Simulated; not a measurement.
## MgTe (F-43m): heat capacity C_V against temperature, fitted and tested on a withheld row

System: MgTe (F-43m), 1 Mg and 1 Te in the cell. Cell as run: a = 4.534, b = 4.534, c = 4.534 Å, angles 60.0, 60.0, 60.0°, 2 atoms. From the study “MgTe (F-43m): phonons and vibrational spectra”.

Method: DFT PBE+D3(BJ), scalar-relativistic, plane waves, PAW; PAW set soft_1. Settings shared by all rows: cutoff 420 eV, 8×8×8 k-mesh, 4×4×4 q-mesh, fixed occupations, PAW set soft 1. The program's warnings: phonon interpolation lacks quadrupole term. Without the field, the optical modes at Γ form one degenerate level at 245 cm⁻¹. With the macroscopic field of the longitudinal modes the top of the zone-centre spectrum lies at 290 cm⁻¹, against 245 cm⁻¹ without it. Spin-orbit coupling is left out, which can matter for the heavy elements here. These are harmonic frequencies at zero temperature: anharmonic shifts, linewidths and thermal expansion are left out.

Harmonic thermodynamic functions per atom, from the density of states. Interpolated from a 4×4×4 q mesh.

The table, with one value held back:

```tsv
temperature (K)	heat capacity C_V (J/mol-atom/K)
0	0.00
50	9.57
100	16.05
200	21.75
300	23.40
400	24.05
500	24.36
600	24.54
700	24.64
800	24.71
900	24.76
1000	?
```

Q: Choose a law, fit it, and give the withheld heat capacity C_V (temperature = 1000 K).

**Law.** At high temperature the harmonic heat capacity approaches 3R as C_V = 3R (1 − Θ²/20T² + b/T⁴), a parabola in 1/T², with Θ the second-moment Debye temperature. Only rows above 0.85 × 3R are used. In symbols, C_V = c0 + c1 w + c2 w², w = 10⁴/T², with heat capacity C_V in J/mol-atom/K.

**Fit.** Least squares on 8 rows gives c0 = 24.9394, c1 = -14.7339 and c2 = 7.9058.

```tsv
temperature (K)	w	computed	fit	computed − fit
200	0.25	21.75	21.750	0.000
300	0.11111	23.40	23.400	0.000
400	0.0625	24.05	24.049	0.001
500	0.04	24.36	24.363	-0.003
600	0.027778	24.54	24.536	0.004
700	0.020408	24.64	24.642	-0.002
800	0.015625	24.71	24.711	-0.001
900	0.012346	24.76	24.759	0.001
```

The intercept, 24.94, stands against 3R = 24.94 J/(mol K). From the linear term, Θ = √(−20 × 10⁴ c1 / c0) = 344 K.

**Prediction.** At temperature = 1000 K, w = 0.01, so the law predicts 24.793 J/mol-atom/K. The computed value is 24.80 J/mol-atom/K, within one unit of its last digit of the prediction. The row lies beyond the fitted rows, so this is an extrapolation. The miss is of the size of the rounding of the printed values.

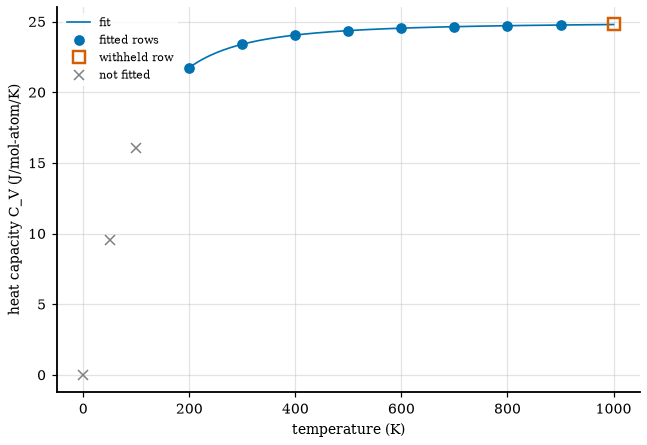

The rows, the fitted law and the withheld row.

The run (DFPT phonons, PBE+D3(BJ), MgTe, 2 atoms, k-mesh 8×8×8, cutoff 420 eV, q-mesh 4×4×4) took 93 s on 4 threads of Arm Neoverse V2, shared host.

[Logs are printed without paths, hosts, clocks, repeated set-up lines and the standing remarks that a program may print on its own settings, such as how far it seeks lower states.]

[Hosts, paths, dates, database ids (printed as entryN), source tags and the programs' standing remarks are cut or masked in the printed files.]
